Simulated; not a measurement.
## Geometry relaxation of Ca

Ca (P6₃/mmc, 2 atoms in the cell), computed with DFT, PBEsol, plane waves, PAW, no spin polarisation.

The structure derives from an entry of the Crystallography Open Database. Figures and captions count atoms from 1; the log counts them from 0 in places.

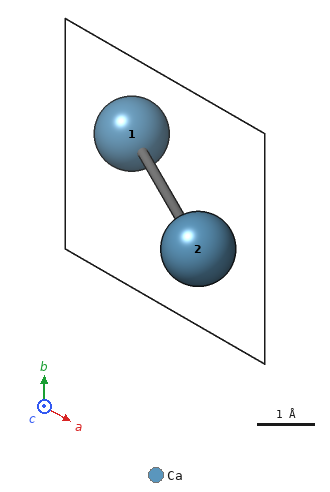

The structure as given in the input (ball-and-stick view of the cell of the calculation, along the c axis; atoms are numbered from 1 in the order of the input).

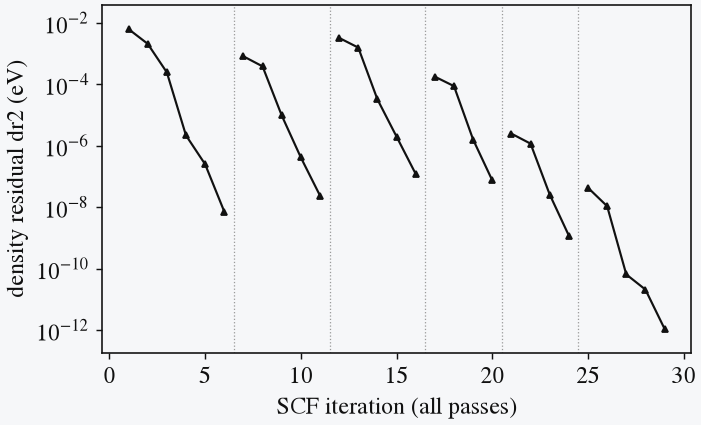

Convergence of the self-consistent field: density residual dr2 against the SCF iteration. The dotted lines part the SCF passes of the relaxation: geometry steps, rejected trials and re-solves on a re-selected basis. The 6 passes take 4 to 6 iterations each, 29 in all.

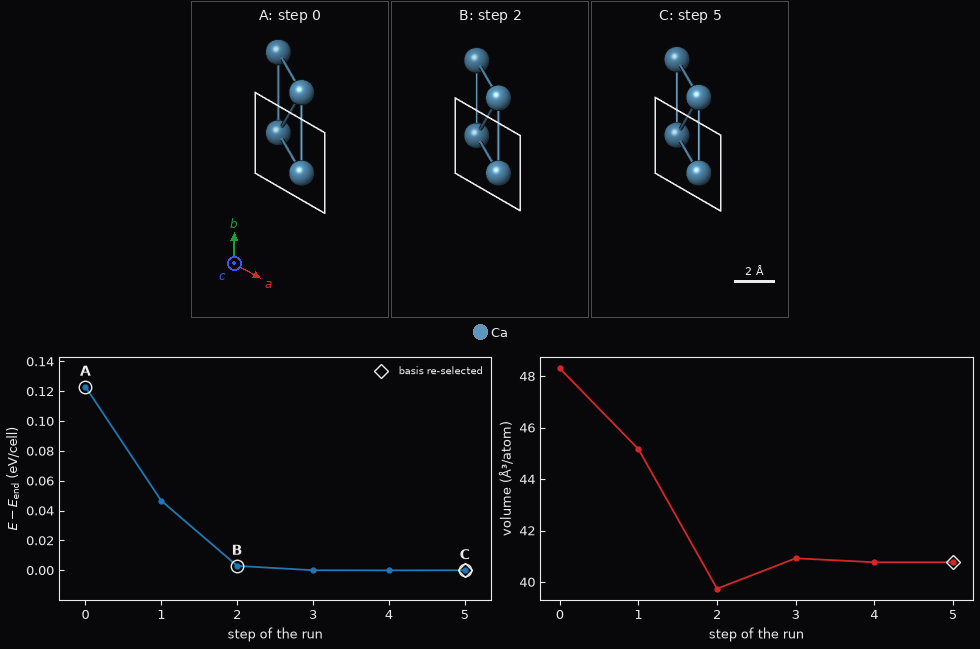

Frames of the relaxation (ball-and-stick view of the cell of the calculation, repeated 1 × 2 × 1, along the c axis) above the curves, on which the letters mark them (the first geometry is step 0 here and step 1 in the log).

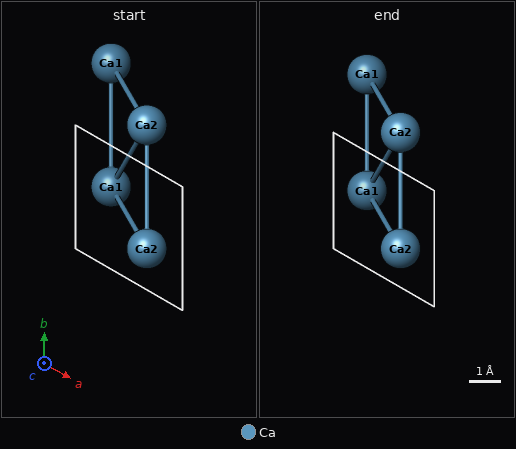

Before (left) and after (right) the relaxation, at one scale (ball-and-stick view of the cell of the calculation, repeated 1 × 2 × 1, along the c axis). Over 4 geometry steps the energy falls by 0.123 eV per cell of the calculation. All forces vanish by symmetry, so only the cell relaxes. The pressure goes from −2.29 to 0.00 GPa. No atom moves by more than 0.005 Å relative to the cell. The volume changes by −15.6 %, with a = b 4.083 → 3.837 Å (−6.0 %), c 6.689 → 6.393 Å (−4.4 %). Among the contacts that change: Ca1–Ca1 4.083 → 3.837 Å, Ca1–Ca2 4.092 → 3.889 Å. The space group stays P6_3/mmc (No. 194). A last SCF at the same geometry on a re-selected plane-wave basis shifts the energy by +0.1 meV per cell of the calculation. (Atoms are counted from 1 in the order of the input.)

These pictures come from the run below.

### Input
```yaml
crystal:
  lattice:
    - [4.0834225607, 0.0, 0.0]
    - [-2.0417112803, 3.536347672, 0.0]
    - [0.0, 0.0, 6.6894259034]
  atoms:
    - { symbol: Ca, position: [0.3333333333, 0.6666666667, 0.25] }
    - { symbol: Ca, position: [0.6666666667, 0.3333333333, 0.75] }
kpoints:
  mp_grid: { grid: [10, 10, 5] }
scf:
  occupations: { method: fermi_dirac, width: 0.05 }
hamiltonian:
  xc: pbesol
  pseudopotentials: { kind: paw }
output:
  forces: true
  stress: true
  efg: { contact_densities: true }
relax:
  f_tol: 0.005
  max_steps: 80
  cell: {}
basis:
  ecutwfc: "33.1 Ry"
accuracy: low
```

Launch command:
```bash
dft run input.yaml --threads 1 --pin off --max-ram 2048MiB --backend cpu --events-out ev --progress --plain --runs-dir out
```

### Log
```
The last accepted step is kept in [file] (removed where the run ends without a failure and the disk answers)
Engine: dft, aarch64-unknown-linux-gnu
Pseudopotentials: kind: paw
Pseudopotential: Ca, paw, valence charge 10, recommended cutoff 420 eV (normal), Ca.paw
Functional definition: PBEsol
  exchange = pbesol_x
  correlation = pbesol_c
Crystal: 2 atoms, lattice volume = 96.598 Å³
Basis set: ecut = 450.3484423711014 eV, 2093 PW (Γ), exchange–correlation on 60×60×96 points (8 copies of the dense FFT grid, shifted against one another)
Bands: 14, of which v1, the nominal top of the filled ones, is band 10 counted from 1 (9 counted from 0)
Symmetry: 24 space group operations
Space group: P63/mmc (ITA 194), of the structure as read, at distance tolerance 4.6e-5 Å
k-points: 42 of 500
Non-local potential: Ca, projectors of the file, l = 0: 3, l = 1: 2, l = 2: 2
PAW form: soft (Blöchl's): semilocal exchange-correlation on the pseudo side does not see the compensation charge
PAW frozen core: Ca, regenerated for the run's functional, and the local potential with it (the file was generated under x = pbe(κ = 0.804, μ = 0.2195149727645171), c = pbe(β = 0.06672455060314922))
PAW one-centre angular grid: Ca, 110 points (default); XC on 64 Gauss nodes
Initial density: superposition of atomic densities (neutral atoms: chi_scale 0, normalization atom), corrected by the library's trained network
Initial wavefunctions: pseudopotential atomic-orbital guess
Functional: x = pbesol(κ = 0.804, μ = 0.12345679012345678), c = pbesol(β = 0.046)
SCF iter   1: F=—  HF=-3587.347087 eV  |F-HF|=—  |Δ(HF+E_count)|=         —  Δρ=2.19e-3  dr2=6.32e-3  ethr=1.77e-3  ⟨swp⟩=7.7  Hψ=4087  notcnv=0
preconditioner: auto → Kerker (q_TF=auto, 2.098 Å⁻¹)  [metal: Δε(μ)=0.025 eV  Ē_g=2.424 eV  σ=0.050 eV  W_gap=0.12  n_scr=22 (ndim 8)  ℏωp=7.6 eV  f_vac=0.000  D(μ)=3.02/eV (n_scr^D=22)]
SCF iter   2: F=—  HF=-3587.346179 eV  |F-HF|=—  |Δ(HF+E_count)|=   9.07e-4  Δρ=1.12e-3  dr2=2.10e-3  ethr=3.16e-5  ⟨swp⟩=2.7  Hψ=1269  notcnv=0
SCF iter   3: F=—  HF=-3587.345613 eV  |F-HF|=—  |Δ(HF+E_count)|=   5.67e-4  Δρ=3.16e-4  dr2=2.47e-4  ethr=1.05e-5  ⟨swp⟩=2.7  Hψ=979  notcnv=0
SCF iter   4: F=—  HF=-3587.345548 eV  |F-HF|=—  |Δ(HF+E_count)|=   6.41e-5  Δρ=6.52e-5  dr2=2.19e-6  ethr=1.24e-6  ⟨swp⟩=2.0  Hψ=668  notcnv=0
SCF iter   5: F=—  HF=-3587.345554 eV  |F-HF|=—  |Δ(HF+E_count)|=   5.06e-6  Δρ=1.18e-5  dr2=2.52e-7  ethr=1.09e-8  ⟨swp⟩=2.0  Hψ=1044  notcnv=0
SCF iter   6: F=-3587.345554 eV  HF=-3587.345554 eV  |F-HF|=1.46e-9  |Δ(HF+E_count)|=   3.34e-9  Δρ=2.29e-6  dr2=7.26e-9  ethr=5.00e-10  ⟨swp⟩=4.0  Hψ=1723  notcnv=0
SCF 1 converged in 6 iterations: F = -3587.345554 eV  dr2 = 7.26e-9
  greatest PAW one-centre occupation: 0.996 electrons in one spin orbital (limit 2), on the Ca atom at site 1 (counted from 0), in its partial waves of l = 0
relax step   1: F+E_penalty+E_count = -3587.34555351 eV  Δ(F+E_penalty+E_count) = +0.000e0 eV  max|allowed force component| = 1.128e-17 eV/Å  Δτ_max = 0.0000 Å  P = -2.293 GPa  Ω = 96.598 Å³  (6 SCF iters, dr2 threshold 1.00e-7 eV, accepted)
Crystal: 2 atoms, lattice volume = 90.327 Å³
Basis set: ecut = 450.3484423711014 eV, 1967 PW (Γ), exchange–correlation on 60×60×96 points (8 copies of the dense FFT grid, shifted against one another)
Initial density: handed on by an earlier stage of this run
Initial wavefunctions: those handed on with the density
iter 1 solved again at ethr=4.42e-6 eV; its pass at ethr=3.10e-3 eV (dr2=8.84e-4 eV) is discarded
SCF iter   1: F=—  HF=-3587.422102 eV  |F-HF|=—  |Δ(HF+E_count)|=         —  Δρ=7.45e-4  dr2=8.22e-4  ethr=4.42e-6  ⟨swp⟩=2.0  Hψ=5154  notcnv=0
preconditioner: auto → Kerker (q_TF=auto, 2.122 Å⁻¹)  [metal: Δε(μ)=0.023 eV  Ē_g=2.462 eV  σ=0.050 eV  W_gap=0.11  n_scr=22 (ndim 8)  ℏωp=7.8 eV  f_vac=0.000  D(μ)=2.84/eV (n_scr^D=22)]
SCF iter   2: F=—  HF=-3587.422026 eV  |F-HF|=—  |Δ(HF+E_count)|=   7.65e-5  Δρ=5.18e-4  dr2=3.87e-4  ethr=4.11e-6  ⟨swp⟩=1.0  Hψ=588  notcnv=0
SCF iter   3: F=—  HF=-3587.421971 eV  |F-HF|=—  |Δ(HF+E_count)|=   5.44e-5  Δρ=7.66e-5  dr2=9.80e-6  ethr=1.93e-6  ⟨swp⟩=2.4  Hψ=883  notcnv=0
SCF iter   4: F=—  HF=-3587.421978 eV  |F-HF|=—  |Δ(HF+E_count)|=   7.14e-6  Δρ=2.19e-5  dr2=4.19e-7  ethr=4.90e-8  ⟨swp⟩=2.5  Hψ=907  notcnv=0
SCF iter   5: F=-3587.421978 eV  HF=-3587.421978 eV  |F-HF|=4.23e-9  |Δ(HF+E_count)|=   1.60e-7  Δρ=3.79e-6  dr2=2.41e-8  ethr=1.00e-9  ⟨swp⟩=4.0  Hψ=1840  notcnv=0
SCF 2 converged in 5 iterations: F = -3587.421978 eV  dr2 = 2.41e-8
relax step   2: F+E_penalty+E_count = -3587.42197847 eV  Δ(F+E_penalty+E_count) = -7.642e-2 eV  max|allowed force component| = 6.939e-18 eV/Å  Δτ_max = 0.0000 Å  P = -1.551 GPa  Ω = 90.327 Å³  energy of the carried Pulay correction = +2.862e-5 eV  (5 SCF iters, dr2 threshold 2.00e-7 eV, accepted)
Crystal: 2 atoms, lattice volume = 79.475 Å³
Basis set: ecut = 450.3484423711014 eV, 1761 PW (Γ), exchange–correlation on 60×60×96 points (8 copies of the dense FFT grid, shifted against one another)
iter 1 solved again at ethr=1.73e-5 eV; its pass at ethr=3.10e-3 eV (dr2=3.46e-3 eV) is discarded
SCF iter   1: F=—  HF=-3587.465990 eV  |F-HF|=—  |Δ(HF+E_count)|=         —  Δρ=1.67e-3  dr2=3.27e-3  ethr=1.73e-5  ⟨swp⟩=2.3  Hψ=5017  notcnv=0
preconditioner: auto → Kerker (q_TF=auto, 2.168 Å⁻¹)  [metal: Δε(μ)=0.005 eV  Ē_g=2.567 eV  σ=0.050 eV  W_gap=0.02  n_scr=22 (ndim 8)  ℏωp=8.3 eV  f_vac=0.000  D(μ)=2.35/eV (n_scr^D=22)]
SCF iter   2: F=—  HF=-3587.465777 eV  |F-HF|=—  |Δ(HF+E_count)|=   2.13e-4  Δρ=1.16e-3  dr2=1.58e-3  ethr=1.64e-5  ⟨swp⟩=1.0  Hψ=588  notcnv=0
SCF iter   3: F=—  HF=-3587.465614 eV  |F-HF|=—  |Δ(HF+E_count)|=   1.63e-4  Δρ=1.63e-4  dr2=3.27e-5  ethr=7.91e-6  ⟨swp⟩=1.6  Hψ=673  notcnv=0
SCF iter   4: F=—  HF=-3587.465605 eV  |F-HF|=—  |Δ(HF+E_count)|=   9.12e-6  Δρ=5.64e-5  dr2=2.00e-6  ethr=1.64e-7  ⟨swp⟩=2.2  Hψ=840  notcnv=0
SCF iter   5: F=-3587.465605 eV  HF=-3587.465606 eV  |F-HF|=5.16e-8  |Δ(HF+E_count)|=   4.68e-7  Δρ=9.33e-6  dr2=1.22e-7  ethr=1.00e-9  ⟨swp⟩=4.5  Hψ=2095  notcnv=0
SCF 3 converged in 5 iterations: F = -3587.465605 eV  dr2 = 1.22e-7
relax step   3: F+E_penalty+E_count = -3587.46560547 eV  Δ(F+E_penalty+E_count) = -4.363e-2 eV  max|allowed force component| = 1.156e-17 eV/Å  Δτ_max = 0.0000 Å  P = +0.480 GPa  Ω = 79.475 Å³  energy of the carried Pulay correction = +8.298e-5 eV  (5 SCF iters, dr2 threshold 2.00e-7 eV, accepted)
Crystal: 2 atoms, lattice volume = 81.840 Å³
Basis set: ecut = 450.3484423711014 eV, 1763 PW (Γ), exchange–correlation on 60×60×96 points (8 copies of the dense FFT grid, shifted against one another)
iter 1 solved again at ethr=9.27e-7 eV; its pass at ethr=3.10e-3 eV (dr2=1.85e-4 eV) is discarded
SCF iter   1: F=—  HF=-3587.468543 eV  |F-HF|=—  |Δ(HF+E_count)|=         —  Δρ=3.84e-4  dr2=1.79e-4  ethr=9.27e-7  ⟨swp⟩=2.7  Hψ=4885  notcnv=0
preconditioner: auto → Kerker (q_TF=auto, 2.157 Å⁻¹)  [metal: Δε(μ)=0.038 eV  Ē_g=2.559 eV  σ=0.050 eV  W_gap=0.18  n_scr=22 (ndim 8)  ℏωp=8.2 eV  f_vac=0.000  D(μ)=2.42/eV (n_scr^D=22)]
SCF iter   2: F=—  HF=-3587.468537 eV  |F-HF|=—  |Δ(HF+E_count)|=   5.98e-6  Δρ=2.67e-4  dr2=8.80e-5  ethr=8.95e-7  ⟨swp⟩=1.0  Hψ=588  notcnv=0
SCF iter   3: F=—  HF=-3587.468531 eV  |F-HF|=—  |Δ(HF+E_count)|=   6.80e-6  Δρ=3.39e-5  dr2=1.60e-6  ethr=4.40e-7  ⟨swp⟩=2.1  Hψ=839  notcnv=0
SCF iter   4: F=-3587.468530 eV  HF=-3587.468530 eV  |F-HF|=4.54e-9  |Δ(HF+E_count)|=   1.76e-7  Δρ=9.31e-6  dr2=7.52e-8  ethr=1.00e-9  ⟨swp⟩=4.1  Hψ=2073  notcnv=0
SCF 4 converged in 4 iterations: F = -3587.468530 eV  dr2 = 7.52e-8
relax step   4: F+E_penalty+E_count = -3587.46853050 eV  Δ(F+E_penalty+E_count) = -2.925e-3 eV  max|allowed force component| = 2.718e-17 eV/Å  Δτ_max = 0.0000 Å  P = -0.071 GPa  Ω = 81.840 Å³  energy of the carried Pulay correction = +7.058e-5 eV  (4 SCF iters, dr2 threshold 2.00e-7 eV, accepted)
Crystal: 2 atoms, lattice volume = 81.531 Å³
iter 1 solved again at ethr=1.85e-8 eV; its pass at ethr=3.10e-3 eV (dr2=3.70e-6 eV) is discarded
SCF iter   1: F=—  HF=-3587.468605 eV  |F-HF|=—  |Δ(HF+E_count)|=         —  Δρ=4.98e-5  dr2=2.50e-6  ethr=1.85e-8  ⟨swp⟩=3.0  Hψ=4715  notcnv=0
preconditioner: auto → Kerker (q_TF=auto, 2.159 Å⁻¹)  [metal: Δε(μ)=0.036 eV  Ē_g=2.560 eV  σ=0.050 eV  W_gap=0.18  n_scr=22 (ndim 8)  ℏωp=8.2 eV  f_vac=0.000  D(μ)=2.41/eV (n_scr^D=22)]
SCF iter   2: F=—  HF=-3587.468606 eV  |F-HF|=—  |Δ(HF+E_count)|=   1.49e-6  Δρ=3.38e-5  dr2=1.18e-6  ethr=1.25e-8  ⟨swp⟩=1.0  Hψ=588  notcnv=0
SCF iter   3: F=—  HF=-3587.468606 eV  |F-HF|=—  |Δ(HF+E_count)|=   2.89e-8  Δρ=4.42e-6  dr2=2.61e-8  ethr=5.90e-9  ⟨swp⟩=2.5  Hψ=1015  notcnv=0
SCF iter   4: F=-3587.468606 eV  HF=-3587.468606 eV  |F-HF|=2.47e-10  |Δ(HF+E_count)|=   1.38e-9  Δρ=1.23e-6  dr2=1.20e-9  ethr=1.10e-10  ⟨swp⟩=4.0  Hψ=1713  notcnv=0
SCF 5 converged in 4 iterations: F = -3587.468606 eV  dr2 = 1.20e-9
relax step   5: F+E_penalty+E_count = -3587.46860617 eV  Δ(F+E_penalty+E_count) = -7.567e-5 eV  max|allowed force component| = 2.024e-17 eV/Å  Δτ_max = 0.0000 Å  P = -0.002 GPa  Ω = 81.531 Å³  energy of the carried Pulay correction = +7.218e-5 eV  (4 SCF iters, dr2 threshold 2.19e-8 eV, accepted)
Basis set: ecut = 450.3484423711014 eV, 1763 PW (Γ), exchange–correlation on 54×54×90 points (8 copies of the dense FFT grid, shifted against one another)
Initial wavefunctions: pseudopotential atomic-orbital guess (no wavefunctions were taken with the density)
iter 1 solved again at ethr=8.19e-8 eV; its pass at ethr=3.10e-3 eV (dr2=1.64e-5 eV) is discarded
SCF iter   1: F=—  HF=-3587.468553 eV  |F-HF|=—  |Δ(HF+E_count)|=         —  Δρ=2.15e-5  dr2=4.33e-8  ethr=8.19e-8  ⟨swp⟩=3.4  Hψ=5682  notcnv=0
preconditioner: auto → Kerker (q_TF=auto, 2.159 Å⁻¹)  [metal: Δε(μ)=0.036 eV  Ē_g=2.561 eV  σ=0.050 eV  W_gap=0.18  n_scr=22 (ndim 8)  ℏωp=8.2 eV  f_vac=0.000  D(μ)=2.41/eV (n_scr^D=22)]
SCF iter   2: F=—  HF=-3587.468551 eV  |F-HF|=—  |Δ(HF+E_count)|=   2.02e-6  Δρ=1.09e-5  dr2=1.09e-8  ethr=2.16e-10  ⟨swp⟩=2.0  Hψ=896  notcnv=0
SCF iter   3: F=—  HF=-3587.468551 eV  |F-HF|=—  |Δ(HF+E_count)|=   1.78e-8  Δρ=2.70e-7  dr2=6.54e-11  ethr=5.45e-11  ⟨swp⟩=2.0  Hψ=1012  notcnv=0
SCF iter   4: F=—  HF=-3587.468551 eV  |F-HF|=—  |Δ(HF+E_count)|=  2.27e-11  Δρ=1.25e-7  dr2=2.10e-11  ethr=1.00e-12  ⟨swp⟩=5.1  Hψ=2361  notcnv=0
SCF iter   5: F=-3587.468551 eV  HF=-3587.468551 eV  |F-HF|=9.09e-13  |Δ(HF+E_count)|=    0.00e0  Δρ=2.59e-8  dr2=1.11e-12  ethr=1.00e-12  ⟨swp⟩=5.0  Hψ=2165  notcnv=0
SCF 6 converged in 5 iterations: F = -3587.468551 eV  dr2 = 1.11e-12
relax step   6: F+E_penalty+E_count = -3587.46855063 eV  Δ(F+E_penalty+E_count) = +5.553e-5 eV  max|allowed force component| = 2.082e-17 eV/Å  Δτ_max = 0.0000 Å  P = -0.002 GPa  Ω = 81.531 Å³  stress off target by 5.21e-3 GPa  SCF on the basis re-selected at this cell (its energy is not comparable with the rows above)  (5 SCF iters)
basis re-selected at this cell: Δ(F+E_penalty+E_count) = +5.553e-5 eV, ΔP = -0.000 GPa vs the last step (what re-selecting the basis moved, of the pressure what is left beyond the Pulay correction that the steps carried, after the strain that the cell walked since its last selection, with what the two solves' SCF thresholds leave and, on support functions, any second-order correction that the steps lacked; it is no measure of the basis error at this ecutwfc). The dense FFT grid was sized anew with the basis: this SCF ran on 27×27×45 points, the steps before it on 30×30×48, so part of this shift can come from that change (see relax.cell in the input reference). This SCF's stress stands 5.21e-3 GPa from its target on what of the cell is left free (relax.cell.stress_tol is 5.00e-2 GPa) and its largest allowed force component is 2.08e-17 eV/Å (relax.f_tol is 5.00e-3 eV/Å): within both
SCF converged after 5 iterations
Free energy (F): -3587.468551 eV
Harris-Foulkes:  -3587.468551 eV  (|F-HF|=9.09e-13)
Internal energy: -3587.448487 eV  (E = F + TS)
E sigma→0 (E₀):  -3587.458519 eV
Entropy (-TS):   -0.020064 eV (-10.032 meV/atom)
Fermi energy:    5.182009 eV
--- Per-component energies (eV) ---
  E_band       = -343.861598
  E_kinetic    = 551.007325
  E_local      = -1677.384182  (includes V_loc(G=0)·N_el)
  E_nonlocal   = 129.463990
  E_hartree    = 559.596576
  E_xc         = -268.584549
  E_vxc        = -336.518129  (∫ρ·V_xc dr)
  E_paw        = -1673.447816  (= ΣΔE_a)
  E_vpaw       = -129.623750  (= ΣTr[D̂ρ^β])
  E_aug_tail   = -0.000011  (compensation charges beyond the density's cutoff)
  E_ewald      = -1208.337409
  E_core_change = 0.237589  (= ΣΔE_core)
  E_smearing   = -0.020064  (= −TS)
  E_closure    = 0.000000  (closes the sum)
  Σ components = -3587.468551   (vs F -3587.468551, Δ=0.00e0)
--- Forces (eV/Å), atoms counted from 1 ---
  atom   1  Ca    -0.00000000    -0.00000000     0.00000000
  atom   2  Ca     0.00000000     0.00000000    -0.00000000
  max |Σ_I F_I| component: 6.94e-18 eV/Å
--- Stress (GPa, compression-positive) ---
       -0.001020       0.000000       0.000000
        0.000000      -0.001020       0.000000
        0.000000       0.000000      -0.005210
  P = ⅓ Tr σ = -0.0024 GPa (-0.024 kbar)
--- PAW observables at the nuclei: V_zz in 10²¹ V/m², potentials from the cell's mean, atoms counted from 1 ---
  atom   1  Ca V_zz =    -0.757326   η = 0.0000   by run symmetry: allowed
            electrostatic potential = -2209.796463 V   contact ρ = 41145.997011 e/Å³
  atom   2  Ca V_zz =    -0.757326   η = 0.0000   by run symmetry: allowed
            electrostatic potential = -2209.796463 V   contact ρ = 41145.997011 e/Å³
--- Relaxed structure (5 steps of the walk, 5 accepted, 1 SCFs on fresh bases) ---
  F+E_penalty+E_count = -3587.46855063 eV   max|allowed force component| = 2.082e-17 eV/Å   (the final SCF, on the basis selected at the relaxed cell)
  cell:  # Å, volume = 81.5314 Å³
    - [3.8374623115371778, -2.7128646811690103e-11, 2.2853225437846777e-33]
    - [-1.9187311557450946, 3.3233398478701144, -1.1426612718783474e-33]
    - [2.2462768319467267e-33, -9.359486799778028e-34, 6.393022160630251]
  atoms:
    - { symbol: Ca, position: [0.3333333333333333, 0.6666666666666667, 0.25] }
    - { symbol: Ca, position: [0.6666666666666666, 0.3333333333333333, 0.7500000000000001] }
```

### Trajectory as extended XYZ (Å, eV, eV/Å), 6 frames, from step=1 to step=6
```
2
Lattice="4.0834 0.0000 0.0000 -2.0417 3.5363 0.0000 0.0000 0.0000 6.6894" Properties=species:S:1:pos:R:3:forces:R:3 step=1 energy=-3587.34555 pressure_GPa=-2.29
Ca    0.0000    2.3576    1.6724    0.0000   0.0000   0.0000
Ca    2.0417    1.1788    5.0171    0.0000   0.0000   0.0000
2
Lattice="3.9885 0.0000 0.0000 -1.9943 3.4542 0.0000 0.0000 0.0000 6.5563" Properties=species:S:1:pos:R:3:forces:R:3 step=2 energy=-3587.42198 pressure_GPa=-1.55
Ca    0.0000    2.3028    1.6391    0.0000   0.0000   0.0000
Ca    1.9943    1.1514    4.9173    0.0000   0.0000   0.0000
2
Lattice="3.8047 0.0000 0.0000 -1.9023 3.2950 0.0000 0.0000 0.0000 6.3396" Properties=species:S:1:pos:R:3:forces:R:3 step=3 energy=-3587.46560 pressure_GPa=0.48
Ca    0.0000    2.1966    1.5849    0.0000   0.0000   0.0000
Ca    1.9023    1.0983    4.7547    0.0000   0.0000   0.0000
2
Lattice="3.8416 0.0000 0.0000 -1.9208 3.3269 0.0000 0.0000 0.0000 6.4035" Properties=species:S:1:pos:R:3:forces:R:3 step=4 energy=-3587.46853 pressure_GPa=-0.07
Ca    0.0000    2.2179    1.6009    0.0000   0.0000   0.0000
Ca    1.9208    1.1090    4.8026    0.0000   0.0000   0.0000
2
Lattice="3.8375 0.0000 0.0000 -1.9187 3.3233 0.0000 0.0000 0.0000 6.3930" Properties=species:S:1:pos:R:3:forces:R:3 step=5 energy=-3587.46861 pressure_GPa=-0.00
Ca    0.0000    2.2156    1.5983    0.0000   0.0000   0.0000
Ca    1.9187    1.1078    4.7948    0.0000   0.0000   0.0000
2
Lattice="3.8375 0.0000 0.0000 -1.9187 3.3233 0.0000 0.0000 0.0000 6.3930" Properties=species:S:1:pos:R:3:forces:R:3 step=6 energy=-3587.46855 pressure_GPa=-0.00
Ca    0.0000    2.2156    1.5983    0.0000   0.0000   0.0000
Ca    1.9187    1.1078    4.7948    0.0000   0.0000   0.0000
```

### Summary

| quantity | value |
| --- | --- |
| outcome | converged |
| space group (tolerance 0.01 Å) | P6₃/mmc (194) |
| electrons treated | 20 |
| free energy | −3587.4686 eV |
| Fermi energy | 5.182 eV |
| pressure | 0.00 GPa |
| final volume | 81.53 Å³ |
| largest force (length of the vector) at the end | under 0.001 eV/Å |
| final cell | a = 3.837 Å, b = 3.837 Å, c = 6.393 Å, α = 90.00°, β = 90.00°, γ = 120.00° |
| hardware | 1 thread of an Arm (aarch64) CPU, shared host |
| wall time | 16 s |
| peak memory | 0.36 GiB |

### Notes

Settings chosen away from the usual ones: basis.ecutwfc = "33.1 Ry", accuracy = "low". These settings are looser than, or depart from, a standard set-up, so the numbers are not reference values for this system. The input asks for low accuracy.
